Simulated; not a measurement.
# Magnetic order in a calculation of FeO

FeO in the tetragonal space group P4₂/mmc. Collinear spins, PBE+U. Arrows show the moments; their direction in space is only a way to draw them. Other atoms are drawn small. Thin lines mark a cell that repeats in the calculation.

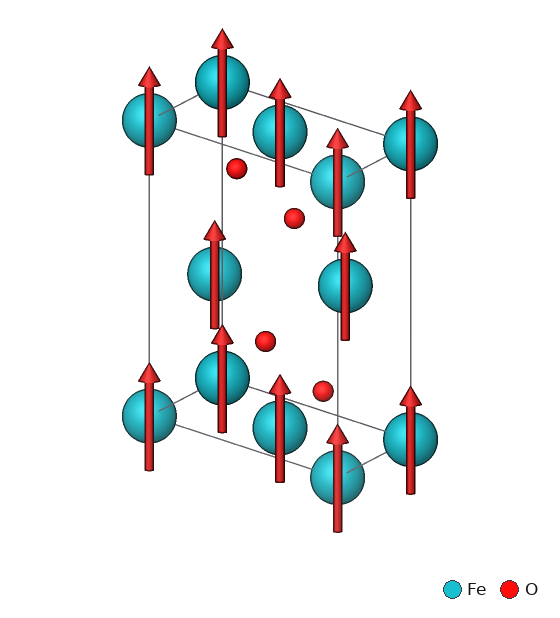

The Fe atoms carry 3.41 μB each, as the program attributes them to the atoms. Weaker moments, up to 0.18 μB on O, have no arrow. All Fe moments point the same way: the order is ferromagnetic. One run doesn't tell whether another order has a lower energy.

Measured cost: 17 s on 4 threads of Arm Neoverse V1, shared host (SCF, PBE+U, spin-polarised, FeO, 8 atoms, k-mesh 8×8×8, cutoff 420 eV).
